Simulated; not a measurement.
**Run report: H2O2, geometry relaxation**

The run: geometry relaxation of H2O2. Method and program: RKS PBE0-D4/def2-TZVP.

Figures and captions count atoms from 1; the log counts them from 0 in places.

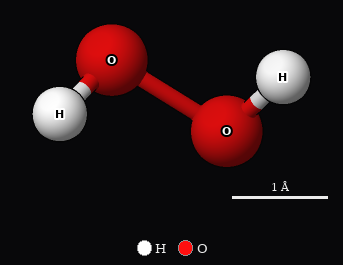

Fig. 1: The structure as given in the input (ball-and-stick view, seen on its broad side).

**Input**
```yaml
crystal:
  periodic: [false, false, false]
  atoms:
    - {symbol: H, position_ang: [-0.635660, -1.351162, -0.647416]}
    - {symbol: O, position_ang: [-1.249152, -1.086478, -1.349440]}
    - {symbol: O, position_ang: [-1.183292, 0.332617, -1.248107]}
    - {symbol: H, position_ang: [-2.066236, 0.538829, -0.917431]}
basis:
  gaussian: {orbitals: def2-TZVP}
hamiltonian: {xc: pbe0, dispersion: d4}
relax: {f_tol: 0.005, max_steps: 200}
```

Hardware: 4 threads of Oxide Virtual Turin-like, 27 GiB of memory available, shared host.

Launched with:
```bash
dft run in.yaml --threads 4 --pin off --events-out ev --progress --plain --max-ram 9574MiB
```

**Output**
```
Functional definition: PBE0
  name "PBE0"
  cite "Adamo & Barone, J. Chem. Phys. 110, 6158 (1999) doi:10.1063/1.478522"
  cite "Perdew, Burke & Ernzerhof, Phys. Rev. Lett. 77, 3865 (1996) doi:10.1103/PhysRevLett.77.3865"
  parent pbe
  parameter a = 0.25
  parameter kappa = 0.804
  parameter beta = 0.06672455060314922
  exchange = (1 - a)*pbe_x(kappa = kappa, mu = beta*pi^2/3) + a*exact_x
  correlation = pbe_c(beta = beta)
390 factors; their error is unknown
mean field evaluation 1: about -4119.0647 eV, gradient 3.7e1 eV
mean field evaluation 2: about -4118.2256 eV, gradient 4.4e1 eV
mean field evaluation 4: about -4121.2898 eV, gradient 3.0e-1 eV
mean field evaluation 8: about -4121.2950 eV, gradient 1.5e-2 eV
mean field -4121.29502156 eV, -151.4547985284 hartree, gradient 1.8e-5 eV, S^2 0.000000; 0 other end points of the search recorded, 0 dependent functions left out
the calculation of the forces begins
reference -4121.29503716 eV, -151.4547991016 hartree; 9, 9 occupied and 65, 65 virtual orbitals, 390 factors
relax step   1: F+E_penalty+E_count = -4121.30974782 eV  Δ(F+E_penalty+E_count) = +0.000e0 eV  max|allowed force component| = 1.691e-1 eV/Å  Δτ_max = 0.0000 Å  (23 SCF iters, accepted)
these checks for a lower state are left out or cut short: starts, cluster_reference, orbital_swaps, neighbouring_geometries, increment
390 factors; their error is unknown
mean field evaluation 16: about -4121.2906 eV, gradient 5.4e-4 eV
mean field -4121.29556958 eV, -151.4548186677 hartree, gradient 1.7e-5 eV, S^2 0.000000; 0 other end points of the search recorded, 0 dependent functions left out
the calculation of the forces begins
reference -4121.29558514 eV, -151.4548192395 hartree; 9, 9 occupied and 65, 65 virtual orbitals, 390 factors
relax step   2: F+E_penalty+E_count = -4121.31029133 eV  Δ(F+E_penalty+E_count) = -5.435e-4 eV  max|allowed force component| = 4.448e-2 eV/Å  Δτ_max = 0.0038 Å  (29 SCF iters, accepted)
these checks for a lower state are left out or cut short: starts, cluster_reference, orbital_swaps, neighbouring_geometries, increment
390 factors; their error is unknown
mean field -4121.29561911 eV, -151.4548204878 hartree, gradient 1.7e-5 eV, S^2 0.000000; 0 other end points of the search recorded, 0 dependent functions left out
the calculation of the forces begins
reference -4121.29563464 eV, -151.4548210586 hartree; 9, 9 occupied and 65, 65 virtual orbitals, 390 factors
relax step   3: F+E_penalty+E_count = -4121.31033837 eV  Δ(F+E_penalty+E_count) = -4.705e-5 eV  max|allowed force component| = 4.000e-2 eV/Å  Δτ_max = 0.0045 Å  (29 SCF iters, accepted)
these checks for a lower state are left out or cut short: starts, cluster_reference, orbital_swaps, neighbouring_geometries, increment
390 factors; their error is unknown
mean field evaluation 32: about -4121.2957 eV, gradient 9.3e-5 eV
mean field -4121.29567986 eV, -151.4548227204 hartree, gradient 1.8e-5 eV, S^2 0.000000; 0 other end points of the search recorded, 0 dependent functions left out
the calculation of the forces begins
reference -4121.29569539 eV, -151.4548232911 hartree; 9, 9 occupied and 65, 65 virtual orbitals, 390 factors
relax step   4: F+E_penalty+E_count = -4121.31039768 eV  Δ(F+E_penalty+E_count) = -5.931e-5 eV  max|allowed force component| = 5.390e-3 eV/Å  Δτ_max = 0.0026 Å  (29 SCF iters, accepted)
these checks for a lower state are left out or cut short: starts, cluster_reference, orbital_swaps, neighbouring_geometries, increment
390 factors; their error is unknown
mean field -4121.29568026 eV, -151.4548227349 hartree, gradient 1.9e-5 eV, S^2 0.000000; 0 other end points of the search recorded, 0 dependent functions left out
the calculation of the forces begins
reference -4121.29569579 eV, -151.4548233056 hartree; 9, 9 occupied and 65, 65 virtual orbitals, 390 factors
relax step   5: F+E_penalty+E_count = -4121.31039812 eV  Δ(F+E_penalty+E_count) = -4.358e-7 eV  max|allowed force component| = 1.164e-3 eV/Å  Δτ_max = 0.0001 Å  (29 SCF iters, accepted)
```

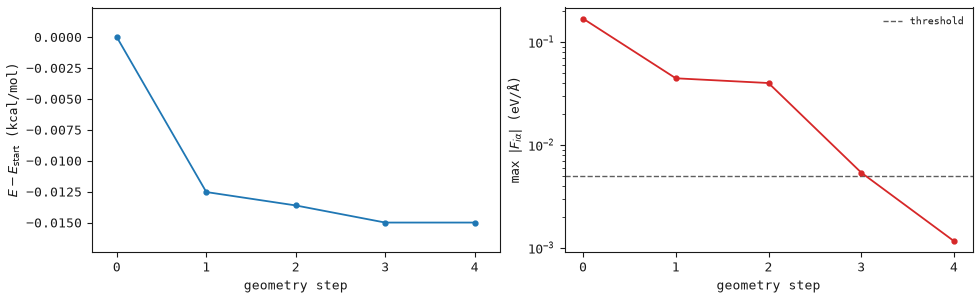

Fig. 2: Progress of the relaxation, step by step (the first geometry is step 0 here and step 1 in the log). The energy falls by 0.01 kcal/mol in 4 geometry steps. The largest force component goes from 0.17 to 0.0012 eV/Å. The largest moves after the best rigid fit, 0.009 Å, are those of H1, O2 and H4. Largest moves by element: H 0.009 Å, O 0.009 Å. Distances before and after: H1–O2 0.969 → 0.965 Å. (Atoms are counted from 1 in the order of the input.)

```
390 factors; their error is unknown
mean field -4121.29568026 eV, -151.4548227349 hartree, gradient 2.1e-5 eV, S^2 0.000000; 1 other end points of the search recorded, 0 dependent functions left out
the calculation of the forces begins
reference -4121.29569579 eV, -151.4548233056 hartree; 9, 9 occupied and 65, 65 virtual orbitals, 390 factors
Total energy: -4121.31041365 eV, -151.4553641770 hartree
Atom 0 at    -0.630338    -1.353496    -0.654722 Å, force     0.000062     0.000072    -0.000041 eV/Å
Atom 1 at    -1.253408    -1.087203    -1.341615 Å, force     0.000068     0.000969     0.000036 eV/Å
Atom 2 at    -1.181366     0.333062    -1.240540 Å, force    -0.000426    -0.001164     0.000172 eV/Å
Atom 3 at    -2.069228     0.541443    -0.925516 Å, force     0.000296     0.000124    -0.000167 eV/Å
Dipole moment:    -0.098878    -0.021620     0.374146 e Å
```

**Trajectory as extended XYZ (Å, eV, eV/Å), 5 frames, from step=1 to step=5**
```
4
Properties=species:S:1:pos:R:3:forces:R:3 step=1 energy=-4121.30975
H    -0.6357   -1.3512   -0.6474   -0.1290   0.0404  -0.1618
O    -1.2492   -1.0865   -1.3494    0.1306  -0.0774   0.1691
O    -1.1833    0.3326   -1.2481   -0.0051   0.0431   0.0042
H    -2.0662    0.5388   -0.9174    0.0034  -0.0060  -0.0115
4
Properties=species:S:1:pos:R:3:forces:R:3 step=2 energy=-4121.31029
H    -0.6341   -1.3524   -0.6507   -0.0317   0.0158  -0.0440
O    -1.2501   -1.0868   -1.3458    0.0256  -0.0266   0.0445
O    -1.1828    0.3329   -1.2455    0.0050   0.0184   0.0064
H    -2.0675    0.5400   -0.9204    0.0011  -0.0077  -0.0069
4
Properties=species:S:1:pos:R:3:forces:R:3 step=3 energy=-4121.31034
H    -0.6317   -1.3519   -0.6535   -0.0228  -0.0056  -0.0293
O    -1.2535   -1.0867   -1.3430    0.0400  -0.0263   0.0307
O    -1.1809    0.3330   -1.2418   -0.0180   0.0126  -0.0001
H    -2.0682    0.5394   -0.9241    0.0008   0.0193  -0.0013
4
Properties=species:S:1:pos:R:3:forces:R:3 step=4 energy=-4121.31040
H    -0.6304   -1.3535   -0.6547    0.0004   0.0008   0.0002
O    -1.2534   -1.0872   -1.3417   -0.0003   0.0037  -0.0005
O    -1.1814    0.3332   -1.2406    0.0011  -0.0054   0.0000
H    -2.0692    0.5414   -0.9254   -0.0012   0.0008   0.0003
4
Properties=species:S:1:pos:R:3:forces:R:3 step=5 energy=-4121.31040
H    -0.6303   -1.3535   -0.6547    0.0001   0.0001   0.0000
O    -1.2534   -1.0872   -1.3416    0.0001   0.0010   0.0000
O    -1.1814    0.3331   -1.2405   -0.0004  -0.0012   0.0002
H    -2.0692    0.5414   -0.9255    0.0003   0.0001  -0.0002
```

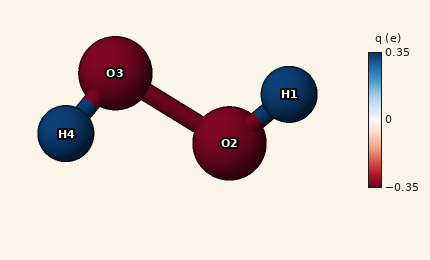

Fig. 3: Mulliken charges, as the colour of each atom (ball-and-stick view, seen on its broad side; atoms are numbered from 1 in the order of the input; Mulliken charges depend strongly on the basis). By element: H +0.33 and O −0.33 e.

**Results in brief**

| quantity | value |
| --- | --- |
| outcome | converged |
| total energy | −4121.3104 eV |
| mean-field energy | −4121.2957 eV |
| dispersion energy | −0.0147 eV |
| SCF solution under orbital rotations | stable |
| largest force (length of the vector) at the end | 0.001 eV/Å |
| dipole moment | 1.86 D |
| wall time | 3 s (CPU time 7.7 s) |
| peak memory | 0.4 GiB |
